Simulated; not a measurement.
# AuCl: one candidate structure, part 2 of 3

Aim: relax AuCl from this start, structure listed in a database for this formula (P4_2/ncm, No. 138), and see where it ends.

DFT r2SCAN, scalar-relativistic, plane waves, PAW. The steps go on from the part before.

### Step 3. The relaxation

File input.yaml:

```yaml
crystal:
  lattice:
    - [4.27236233, 0.0, 0.0]
    - [0.0, 4.27236233, 0.0]
    - [0.0, 0.0, 11.5584511]
  atoms:
    - { symbol: Au, position: [0.25, 0.75, 0.75] }
    - { symbol: Au, position: [0.75, 0.75, 0.25] }
    - { symbol: Au, position: [0.25, 0.25, 0.25] }
    - { symbol: Au, position: [0.75, 0.25, 0.75] }
    - { symbol: Cl, position: [0.5, 0.0, 0.9037869] }
    - { symbol: Cl, position: [0.5, 0.0, 0.4037869] }
    - { symbol: Cl, position: [0.0, 0.5, 0.0962131] }
    - { symbol: Cl, position: [0.0, 0.5, 0.5962131] }
basis:
  ecutwfc: 500
kpoints:
  mp_grid: { grid: [6, 6, 4] }
hamiltonian:
  xc: r2scan
scf:
  occupations: { method: gaussian, width: 0.02 }
output:
  forces: true
  stress: true
  eigenvalues: true
  write_density: true
  write_potential: true
  elf: true
  volumetric_format: npy
relax:
  adjacent_minimum: "off"
  f_tol: 0.01
  max_steps: 80
  cell: { stress_tol: 0.05 }
```

Launch:

```sh
$ dft run input.yaml --threads 1 --pin off --max-ram 2560MiB --backend cpu --events-out ev --progress --plain --runs-dir out
```

Output:

```text
Warning: RAYON_NUM_THREADS=1 ignored (pool sized by the plan → 1); use --threads N
Engine: dft, aarch64-unknown-linux-gnu
Pseudopotentials: kind: paw
Pseudopotential: Au, paw, valence charge 19, recommended cutoff 500 eV (meta_gga), Au.paw
Pseudopotential: Cl, paw, valence charge 7, recommended cutoff 500 eV (meta_gga), Cl.paw
Functional definition: r2SCAN
  parameter k0 = 0.174
  parameter k1 = 0.065
  parameter a1 = 4.9479
  exchange = r2scan_x(k0 = k0, k1 = k1, a1 = a1)
  correlation = r2scan_c
Crystal: 8 atoms, lattice volume = 210.977 Å³
Basis set: ecut = 500 eV, 5339 PW (Γ), exchange–correlation on 128×128×360 points (64 copies of the dense FFT grid, shifted against one another)
Bands: 63, of which v1, the nominal top of the filled ones, is band 52 counted from 1 (51 counted from 0)
Symmetry: 16 space group operations
Space group: P42/ncm (ITA 138), of the structure as read, at distance tolerance 6.0e-5 Å
k-points: 30 of 144
Non-local potential: Au, projectors of the file, l = 0: 3, l = 1: 2, l = 2: 2, l = 3: 1
Non-local potential: Cl, projectors of the file, l = 0: 2, l = 1: 2, l = 2: 2
PAW form: soft (Blöchl's): semilocal exchange-correlation on the pseudo side does not see the compensation charge
PAW frozen core: Au, regenerated for the run's functional (the file was generated under x = pbe(κ = 0.804, μ = 0.2195149727645171), c = pbe(β = 0.06672455060314922))
PAW frozen core: Cl, regenerated for the run's functional (the file was generated under x = pbe(κ = 0.804, μ = 0.2195149727645171), c = pbe(β = 0.06672455060314922))
PAW one-centre angular grid: Au, 590 points (default); XC on 160 Gauss nodes
PAW one-centre angular grid: Cl, 302 points (default); XC on 160 Gauss nodes
Initial density: superposition of atomic densities (neutral atoms: chi_scale 0, normalization atom), corrected by the library's trained network
Initial wavefunctions: pseudopotential atomic-orbital guess
Functional: x = r2scan, c = r2scan; τ floored in thin density (d = 2e-4 eV/Å³)
SCF iter   1: F=—  HF=-56990.582234 eV  |F-HF|=—  |Δ(HF+E_count)|=         —  Δρ=9.08e-3  dr2=1.70e-1  dr2_τ=1.06e-1  ethr=1.77e-3  ⟨swp⟩=6.8  Hψ=7708  notcnv=0  defer=4
preconditioner: auto → Resta (q_TF=auto, 2.425 Å⁻¹)  ε∞=5.2  [insulator: Δε(μ)=2.233 eV  Ē_g=10.530 eV  σ=0.020 eV  W_gap=1.00  n_scr=56 (ndim 8)  ℏωp=21.7 eV  f_vac=0.169  D(μ)=0.00/eV (n_scr^D=0)  ε∞_Penn≈5.2]
SCF iter   2: F=—  HF=-56990.565627 eV  |F-HF|=—  |Δ(HF+E_count)|=   1.66e-2  Δρ=3.24e-3  dr2=1.25e-2  dr2_τ=6.47e-3  ethr=1.64e-4  ⟨swp⟩=2.0  Hψ=3067  notcnv=0  defer=136
SCF iter   3: F=—  HF=-56990.567901 eV  |F-HF|=—  |Δ(HF+E_count)|=   2.27e-3  Δρ=1.55e-3  dr2=3.77e-3  dr2_τ=2.19e-4  ethr=1.20e-5  ⟨swp⟩=3.0  Hψ=3031  notcnv=0  defer=136
SCF iter   4: F=—  HF=-56990.568234 eV  |F-HF|=—  |Δ(HF+E_count)|=   3.34e-4  Δρ=2.16e-4  dr2=1.42e-4  dr2_τ=1.34e-5  ethr=3.62e-6  ⟨swp⟩=2.0  Hψ=2581  notcnv=0  defer=136
SCF iter   5: F=—  HF=-56990.568266 eV  |F-HF|=—  |Δ(HF+E_count)|=   3.13e-5  Δρ=7.66e-5  dr2=2.36e-5  dr2_τ=1.32e-6  ethr=1.37e-7  ⟨swp⟩=2.0  Hψ=2655  notcnv=0  defer=136
SCF iter   6: F=—  HF=-56990.568491 eV  |F-HF|=—  |Δ(HF+E_count)|=   2.26e-4  Δρ=1.79e-5  dr2=9.32e-7  dr2_τ=4.88e-8  ethr=2.27e-8  ⟨swp⟩=2.0  Hψ=2669  notcnv=0  defer=136
SCF iter   7: F=-56990.568492 eV  HF=-56990.568492 eV  |F-HF|=1.04e-8  |Δ(HF+E_count)|=   7.13e-7  Δρ=5.82e-6  dr2=8.01e-8  dr2_τ=5.33e-9  ethr=9.62e-11  ⟨swp⟩=15.6  Hψ=15000  notcnv=0
SCF 1 converged in 7 iterations: F = -56990.568492 eV  dr2 = 8.01e-8
relax step   1: F+E_penalty+E_count = -56990.56849221 eV  Δ(F+E_penalty+E_count) = +0.000e0 eV  max|allowed force component| = 4.908e-2 eV/Å  Δτ_max = 0.0000 Å  P = +0.176 GPa  Ω = 210.977 Å³  (7 SCF iters, dr2 threshold 1.00e-7 eV, accepted)
Crystal: 8 atoms, lattice volume = 211.072 Å³
Basis set: ecut = 500 eV, 5353 PW (Γ), exchange–correlation on 128×128×360 points (64 copies of the dense FFT grid, shifted against one another)
Initial density: handed on by an earlier stage of this run
Initial wavefunctions: those handed on with the density
iter 1 solved again at ethr=2.56e-7 eV; its pass at ethr=3.10e-3 eV (dr2=2.67e-4 eV) is discarded
SCF iter   1: F=—  HF=-56990.564914 eV  |F-HF|=—  |Δ(HF+E_count)|=         —  Δρ=4.93e-4  dr2=2.69e-4  dr2_τ=6.49e-3  ethr=2.56e-7  ⟨swp⟩=3.0  Hψ=9334  notcnv=0
preconditioner: auto → Resta (q_TF=auto, 2.425 Å⁻¹)  ε∞=5.3  [insulator: Δε(μ)=2.193 eV  Ē_g=10.466 eV  σ=0.020 eV  W_gap=1.00  n_scr=56 (ndim 8)  ℏωp=21.7 eV  f_vac=0.165  D(μ)=0.00/eV (n_scr^D=0)  ε∞_Penn≈5.3]
SCF iter   2: F=—  HF=-56990.569333 eV  |F-HF|=—  |Δ(HF+E_count)|=   4.42e-3  Δρ=2.41e-4  dr2=3.74e-5  dr2_τ=1.28e-5  ethr=2.56e-7  ⟨swp⟩=2.1  Hψ=3772  notcnv=0
SCF iter   3: F=—  HF=-56990.569567 eV  |F-HF|=—  |Δ(HF+E_count)|=   2.34e-4  Δρ=1.36e-4  dr2=1.25e-5  dr2_τ=1.22e-6  ethr=3.60e-8  ⟨swp⟩=2.5  Hψ=2950  notcnv=0
SCF iter   4: F=—  HF=-56990.569580 eV  |F-HF|=—  |Δ(HF+E_count)|=   1.30e-5  Δρ=1.13e-5  dr2=1.59e-7  dr2_τ=4.13e-8  ethr=1.20e-8  ⟨swp⟩=2.0  Hψ=2958  notcnv=0
SCF iter   5: F=-56990.569580 eV  HF=-56990.569580 eV  |F-HF|=2.64e-8  |Δ(HF+E_count)|=   1.38e-7  Δρ=4.68e-6  dr2=3.53e-8  dr2_τ=3.32e-9  ethr=1.45e-10  ⟨swp⟩=10.1  Hψ=12887  notcnv=0
SCF 2 converged in 5 iterations: F = -56990.569580 eV  dr2 = 3.53e-8
relax step   2: F+E_penalty+E_count = -56990.56958022 eV  Δ(F+E_penalty+E_count) = -1.088e-3 eV  max|allowed force component| = 8.760e-3 eV/Å  Δτ_max = 0.0079 Å  P = -0.052 GPa  Ω = 211.072 Å³  energy of the carried Pulay correction = -1.810e-5 eV  (5 SCF iters, dr2 threshold 1.51e-7 eV, accepted)
Crystal: 8 atoms, lattice volume = 210.248 Å³
Basis set: ecut = 500 eV, 5337 PW (Γ), exchange–correlation on 128×128×360 points (64 copies of the dense FFT grid, shifted against one another)
iter 1 solved again at ethr=5.28e-7 eV; its pass at ethr=3.10e-3 eV (dr2=5.50e-4 eV) is discarded
SCF iter   1: F=—  HF=-56990.563973 eV  |F-HF|=—  |Δ(HF+E_count)|=         —  Δρ=4.53e-4  dr2=2.45e-4  dr2_τ=8.31e-3  ethr=5.28e-7  ⟨swp⟩=3.0  Hψ=9351  notcnv=0
preconditioner: auto → Resta (q_TF=auto, 2.426 Å⁻¹)  ε∞=5.3  [insulator: Δε(μ)=2.192 eV  Ē_g=10.469 eV  σ=0.020 eV  W_gap=1.00  n_scr=56 (ndim 8)  ℏωp=21.7 eV  f_vac=0.161  D(μ)=0.00/eV (n_scr^D=0)  ε∞_Penn≈5.3]
SCF iter   2: F=—  HF=-56990.569925 eV  |F-HF|=—  |Δ(HF+E_count)|=   5.95e-3  Δρ=2.85e-4  dr2=6.00e-5  dr2_τ=9.41e-6  ethr=2.36e-7  ⟨swp⟩=2.1  Hψ=3817  notcnv=0
SCF iter   3: F=—  HF=-56990.569980 eV  |F-HF|=—  |Δ(HF+E_count)|=   5.49e-5  Δρ=1.50e-4  dr2=1.72e-5  dr2_τ=1.86e-6  ethr=5.77e-8  ⟨swp⟩=2.1  Hψ=2910  notcnv=0
SCF iter   4: F=—  HF=-56990.570194 eV  |F-HF|=—  |Δ(HF+E_count)|=   2.14e-4  Δρ=1.75e-5  dr2=7.19e-7  dr2_τ=2.16e-7  ethr=1.66e-8  ⟨swp⟩=2.0  Hψ=2960  notcnv=0
SCF iter   5: F=—  HF=-56990.570194 eV  |F-HF|=—  |Δ(HF+E_count)|=   1.01e-7  Δρ=7.24e-6  dr2=8.68e-8  dr2_τ=4.90e-9  ethr=6.91e-10  ⟨swp⟩=3.1  Hψ=3450  notcnv=0
SCF iter   6: F=-56990.570194 eV  HF=-56990.570194 eV  |F-HF|=8.59e-10  |Δ(HF+E_count)|=   6.40e-8  Δρ=1.70e-6  dr2=9.86e-9  dr2_τ=6.02e-10  ethr=4.41e-11  ⟨swp⟩=9.5  Hψ=11557  notcnv=0
SCF 3 converged in 6 iterations: F = -56990.570194 eV  dr2 = 9.86e-9
relax step   3: F+E_penalty+E_count = -56990.57019387 eV  Δ(F+E_penalty+E_count) = -6.137e-4 eV  max|allowed force component| = 2.033e-2 eV/Å  Δτ_max = 0.0087 Å  P = -0.065 GPa  Ω = 210.248 Å³  energy of the carried Pulay correction = +1.391e-4 eV  (6 SCF iters, dr2 threshold 4.59e-8 eV, accepted)
[... 11 lines left out ...]
relax step   4: F+E_penalty+E_count = -56990.57070782 eV  Δ(F+E_penalty+E_count) = -5.140e-4 eV  max|allowed force component| = 1.776e-2 eV/Å  Δτ_max = 0.0087 Å  P = -0.038 GPa  Ω = 209.468 Å³  energy of the carried Pulay correction = +2.884e-4 eV  (6 SCF iters, dr2 threshold 5.71e-8 eV, accepted)
[... 10 lines left out ...]
relax step   5: F+E_penalty+E_count = -56990.57080896 eV  Δ(F+E_penalty+E_count) = -1.011e-4 eV  max|allowed force component| = 7.569e-3 eV/Å  Δτ_max = 0.0008 Å  P = -0.016 GPa  Ω = 209.508 Å³  energy of the carried Pulay correction = +2.806e-4 eV  (5 SCF iters, dr2 threshold 1.97e-8 eV, accepted)
Initial wavefunctions: pseudopotential atomic-orbital guess (no wavefunctions were taken with the density)
iter 1 solved again at ethr=2.07e-7 eV; its pass at ethr=3.10e-3 eV (dr2=2.15e-4 eV) is discarded
SCF iter   1: F=—  HF=-56990.569057 eV  |F-HF|=—  |Δ(HF+E_count)|=         —  Δρ=3.55e-4  dr2=4.83e-6  dr2_τ=1.85e-6  ethr=2.07e-7  ⟨swp⟩=3.2  Hψ=12805  notcnv=0
preconditioner: auto → Resta (q_TF=auto, 2.428 Å⁻¹)  ε∞=5.3  [insulator: Δε(μ)=2.210 eV  Ē_g=10.464 eV  σ=0.020 eV  W_gap=1.00  n_scr=56 (ndim 8)  ℏωp=21.8 eV  f_vac=0.157  D(μ)=0.00/eV (n_scr^D=0)  ε∞_Penn≈5.3]
SCF iter   2: F=—  HF=-56990.570550 eV  |F-HF|=—  |Δ(HF+E_count)|=   1.49e-3  Δρ=1.79e-4  dr2=1.22e-6  dr2_τ=3.71e-5  ethr=4.64e-9  ⟨swp⟩=2.0  Hψ=3269  notcnv=0
SCF iter   3: F=—  HF=-56990.570555 eV  |F-HF|=—  |Δ(HF+E_count)|=   5.20e-6  Δρ=4.63e-6  dr2=2.92e-8  dr2_τ=1.71e-8  ethr=1.17e-9  ⟨swp⟩=2.0  Hψ=2970  notcnv=0
SCF iter   4: F=—  HF=-56990.570555 eV  |F-HF|=—  |Δ(HF+E_count)|=   5.91e-8  Δρ=1.52e-6  dr2=3.20e-9  dr2_τ=4.73e-10  ethr=2.80e-11  ⟨swp⟩=2.0  Hψ=2803  notcnv=0
SCF iter   5: F=—  HF=-56990.570555 eV  |F-HF|=—  |Δ(HF+E_count)|=   2.56e-9  Δρ=3.51e-7  dr2=2.92e-10  dr2_τ=3.20e-11  ethr=3.07e-12  ⟨swp⟩=2.0  Hψ=2967  notcnv=0
SCF iter   6: F=-56990.570555 eV  HF=-56990.570555 eV  |F-HF|=7.28e-12  |Δ(HF+E_count)|=  3.86e-10  Δρ=9.35e-8  dr2=2.13e-11  dr2_τ=1.93e-12  ethr=1.00e-12  ⟨swp⟩=6.6  Hψ=8900  notcnv=0
SCF 6 converged in 6 iterations: F = -56990.570555 eV  dr2 = 2.13e-11
relax step   6: F+E_penalty+E_count = -56990.57055517 eV  Δ(F+E_penalty+E_count) = +2.538e-4 eV  max|allowed force component| = 7.542e-3 eV/Å  Δτ_max = 0.0000 Å  P = -0.017 GPa  Ω = 209.508 Å³  stress off target by 3.55e-2 GPa  SCF on the basis re-selected at this cell (its energy is not comparable with the rows above)  (6 SCF iters)
basis re-selected at this cell: Δ(F+E_penalty+E_count) = +2.538e-4 eV, ΔP = -0.001 GPa vs the last step (what re-selecting the basis moved, of the pressure what is left beyond the Pulay correction that the steps carried, after the strain that the cell walked since its last selection, with what the two solves' SCF thresholds leave and, on support functions, any second-order correction that the steps lacked; it is no measure of the basis error at this ecutwfc). This SCF's stress stands 3.55e-2 GPa from its target on what of the cell is left free (relax.cell.stress_tol is 5.00e-2 GPa) and its largest allowed force component is 7.54e-3 eV/Å (relax.f_tol is 1.00e-2 eV/Å): within both
SCF converged after 6 iterations
Free energy (F): -56990.570555 eV
Harris-Foulkes:  -56990.570555 eV  (|F-HF|=7.28e-12)
Internal energy: -56990.570555 eV  (E = F + TS)
E sigma→0 (E₀):  -56990.570555 eV
Fermi energy:    7.695014 eV
--- Per-component energies (eV) ---
  E_band       = -1899.919520
  E_kinetic    = 3062.264743
  E_local      = -14588.452471  (includes V_loc(G=0)·N_el)
  E_nonlocal   = 421.213393
  E_hartree    = 6168.200148
  E_xc         = -1281.539055
  E_vxc        = -1756.842851  (∫ρ·V_xc dr)
  E_paw        = -41593.820497  (= ΣΔE_a)
  E_vpaw       = -1487.232290  (= ΣTr[D̂ρ^β])
  E_aug_tail   = 0.003229  (compensation charges beyond the density's cutoff)
  E_vtau       = 112.726339  (kinetic-family band-sum trace: ∫τ·v_τ [+ j·A + Jᵃ·Aᵃ] dr)
  E_ewald      = -9177.189122
  E_core_change = -1.250922  (= ΣΔE_core)
  E_smearing   = -0.000000  (= −TS)
  E_closure    = 0.000000  (closes the sum)
  Σ components = -56990.570555   (vs F -56990.570555, Δ=0.00e0)
--- Forces (eV/Å), atoms counted from 1 ---
  atom   1  Au    -0.00000000     0.00000000    -0.00000000
  atom   2  Au     0.00000000    -0.00000000     0.00000000
  atom   3  Au     0.00000000     0.00000000    -0.00000000
  atom   4  Au     0.00000000     0.00000000     0.00000000
  atom   5  Cl     0.00000000     0.00000000    -0.00754234
  atom   6  Cl     0.00000000     0.00000000    -0.00754234
  atom   7  Cl     0.00000000     0.00000000     0.00754234
  atom   8  Cl     0.00000000     0.00000000     0.00754234
  max |Σ_I F_I| component: 8.52e-29 eV/Å
--- Stress (GPa, compression-positive) ---
       -0.008482       0.000000       0.000000
        0.000000      -0.008482       0.000000
        0.000000       0.000000      -0.035499
  P = ⅓ Tr σ = -0.0175 GPa (-0.175 kbar)
--- Band table (eV; the first three rows and the last of 30) ---
  k-point 0: bands = ["-99.9387", "-99.9387", "-99.9348", "-99.9348", "-51.1454", "-51.1454", "-51.1061", "-51.1061", "-50.7116", "-50.7116", "-50.7060", "-50.7060", "-50.6695", "-50.6695", "-50.6525", "-50.6525", "-10.2929", "-10.0849", "-9.7942", "-9.5536", "-0.3474", "0.0077", "0.1948", "0.1948", "1.3176", "1.3176", "1.8801", "1.9291", "2.0999", "2.4722", "2.5554", "2.6700", "2.6700", "2.7167", "3.0662", "3.0830", "3.5416", "3.5693", "3.5693", "3.7067", "3.7067", "3.8158", "3.9674", "3.9674", "4.5953", "4.5953", "5.2527", "5.2527", "5.3153", "5.3153", "6.5902", "6.5902", "8.7997", "9.9529", "9.9987", "10.2860", "11.0645", "11.4490", "12.8068", "12.8068", "14.9037", "15.2300", "15.8129"]
  k-point 1: bands = ["-99.9387", "-99.9387", "-99.9348", "-99.9348", "-51.1454", "-51.1454", "-51.1061", "-51.1061", "-50.7116", "-50.7116", "-50.7060", "-50.7060", "-50.6695", "-50.6695", "-50.6525", "-50.6525", "-10.2715", "-10.1319", "-9.7425", "-9.5798", "-0.3009", "-0.0509", "0.1957", "0.1957", "1.3115", "1.3115", "1.8768", "1.8946", "2.2001", "2.4525", "2.5615", "2.6664", "2.6968", "2.6968", "3.0686", "3.0805", "3.5237", "3.5237", "3.5891", "3.7134", "3.7134", "3.7863", "3.9753", "3.9753", "4.5953", "4.5953", "5.2711", "5.2711", "5.3140", "5.3140", "6.5820", "6.5820", "8.8427", "9.5474", "10.1492", "10.5553", "11.1139", "11.3842", "12.8040", "12.8040", "14.7180", "15.4191", "15.4423"]
  k-point 2: bands = ["-99.9387", "-99.9387", "-99.9348", "-99.9348", "-51.1454", "-51.1454", "-51.1061", "-51.1061", "-50.7116", "-50.7116", "-50.7060", "-50.7060", "-50.6695", "-50.6695", "-50.6525", "-50.6525", "-10.2119", "-10.2119", "-9.6510", "-9.6510", "-0.1818", "-0.1818", "0.1967", "0.1967", "1.3055", "1.3055", "1.8745", "1.8745", "2.3603", "2.3603", "2.5904", "2.5904", "2.7254", "2.7254", "3.0745", "3.0745", "3.4800", "3.4800", "3.6964", "3.6964", "3.7175", "3.7175", "3.9822", "3.9822", "4.5953", "4.5953", "5.2919", "5.2919", "5.3103", "5.3103", "6.5736", "6.5736", "9.0787", "9.0787", "10.4934", "10.4934", "11.2415", "11.2415", "12.8012", "12.8012", "14.8800", "14.8800", "15.9258"]
  k-point 29: bands = ["-99.9368", "-99.9368", "-99.9367", "-99.9367", "-51.1457", "-51.1457", "-51.1068", "-51.1068", "-50.7173", "-50.7173", "-50.7060", "-50.7060", "-50.6691", "-50.6691", "-50.6475", "-50.6475", "-10.0809", "-10.0809", "-9.6214", "-9.6214", "-0.0641", "-0.0641", "0.0290", "0.0290", "1.4056", "1.4056", "2.0991", "2.0991", "2.2778", "2.2778", "2.4473", "2.4473", "2.5104", "2.5104", "2.8905", "2.8905", "3.6551", "3.6551", "3.7134", "3.7134", "3.7373", "3.7373", "3.9266", "3.9266", "4.2894", "4.2894", "5.1328", "5.1328", "5.9042", "5.9042", "6.4815", "6.4815", "9.8065", "9.8065", "10.0533", "10.0533", "10.0886", "10.0886", "10.6941", "10.6941", "15.7605", "15.7605", "15.7818"]
--- Relaxed structure (5 steps of the walk, 5 accepted, 1 SCFs on fresh bases) ---
  F+E_penalty+E_count = -56990.57055517 eV   max|allowed force component| = 7.542e-3 eV/Å   (the final SCF, on the basis selected at the relaxed cell)
  cell:  # Å, volume = 209.5081 Å³
    - [4.296990503152088, 6.910879210560703e-35, 0.0]
    - [1.0366318815841056e-34, 4.296990503152088, 0.0]
    - [0.0, 0.0, 11.34676623695237]
  atoms:
    - { symbol: Au, position: [0.25, 0.7499999999999999, 0.75] }
    - { symbol: Au, position: [0.7499999999999999, 0.7499999999999999, 0.25] }
    - { symbol: Au, position: [0.25, 0.25, 0.25] }
    - { symbol: Au, position: [0.7499999999999999, 0.25, 0.75] }
    - { symbol: Cl, position: [0.5, -5.36477416466531e-34, 0.9060500275689976] }
    - { symbol: Cl, position: [0.5, 5.003351312395157e-34, 0.40605002756899783] }
    - { symbol: Cl, position: [5.247454810061174e-35, 0.5, 0.09394997243100232] }
    - { symbol: Cl, position: [-6.867474415851872e-35, 0.5, 0.5939499724310022] }
```

It took 5.7 min on 1 thread of Arm Neoverse V1, shared host; peak memory 0.97 GiB.

Relaxation path:

| step | E - E(step 1) (eV/cell) | largest force component (eV/Å) | pressure (GPa) | volume (Å³) |
| --- | --- | --- | --- | --- |
| 1 | 0.0000 | 0.0491 | 0.18 | 210.98 |
| 2 | -0.0011 | 0.0088 | -0.05 | 211.07 |
| 3 | -0.0017 | 0.0203 | -0.06 | 210.25 |
| 4 | -0.0022 | 0.0178 | -0.04 | 209.47 |
| 5 | -0.0023 | 0.0076 | -0.02 | 209.51 |
| 6 | -0.0021 | 0.0075 | -0.02 | 209.51 |

Step 1 is the start. Step 6 repeats the geometry before it on a plane-wave basis chosen anew for that cell, so its energy need not be comparable with the rows above.

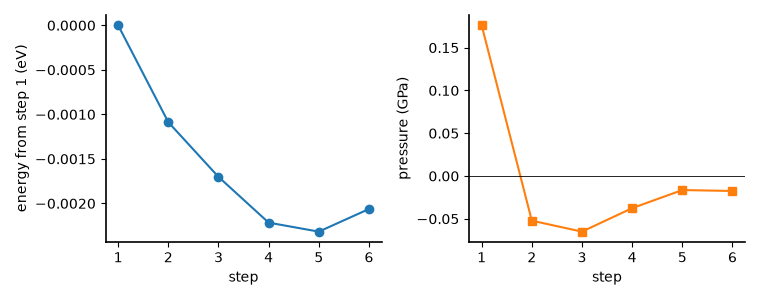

Energy and pressure along the relaxation.

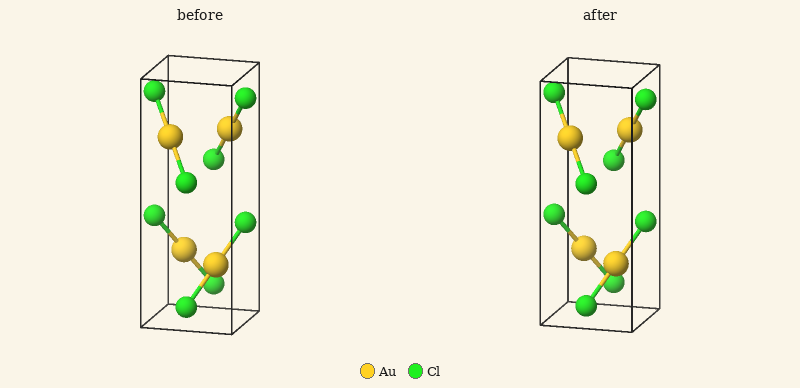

The structure before (left) and after (right) the relaxation, drawn at the same scale.

|  | before | after | change |
| --- | --- | --- | --- |
| a (Å) | 4.272 | 4.297 | +0.6 % |
| b (Å) | 4.272 | 4.297 | +0.6 % |
| c (Å) | 11.558 | 11.347 | -1.8 % |
| volume (Å³/atom) | 26.37 | 26.19 | -0.7 % |
| shortest distance (Å) | 2.333 | 2.333 | 0.0 % |
| space group (0.01 Å) | P4_2/ncm | P4_2/ncm | same |

The run keeps the 16 symmetry operations of the start, so it could not have lowered the symmetry.

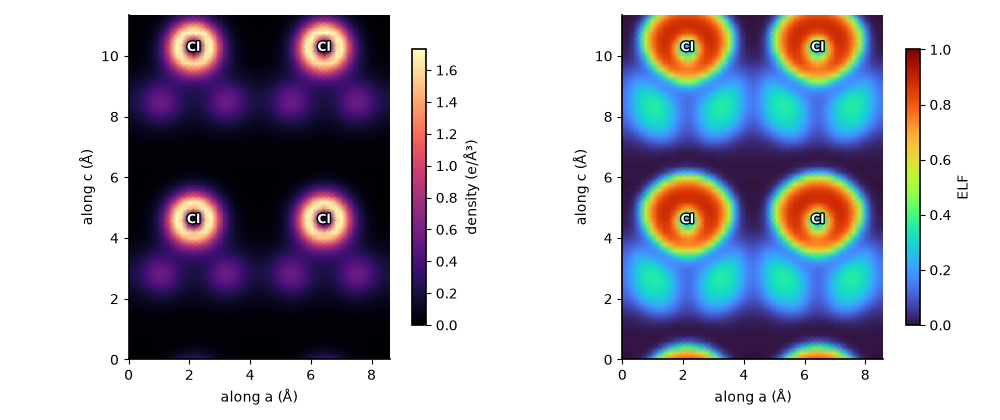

Density (left) and ELF (right) in a lattice plane of the grid's cell (edges 4.30 and 11.35 Å, at 0.000 of the third edge), which holds Cl. Only atoms in the plane are labelled. Both are smooth fields of the valence electrons: close to the nuclei they are not physical.

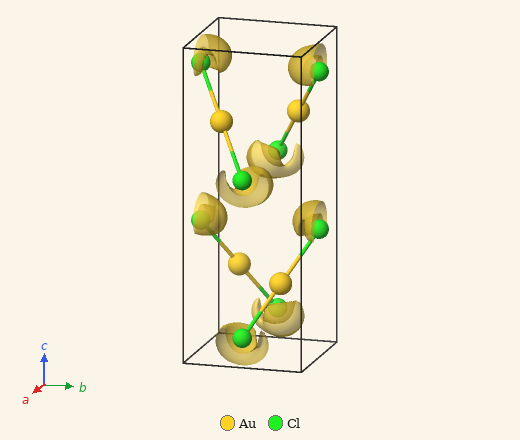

Surface of ELF = 0.85, drawn in one cell.

Outside the cores ELF peaks at 0.92 beside Cl, off the lines to its neighbours, 0.8 Å from Cl.

(Part 2 of 3 ends here.)
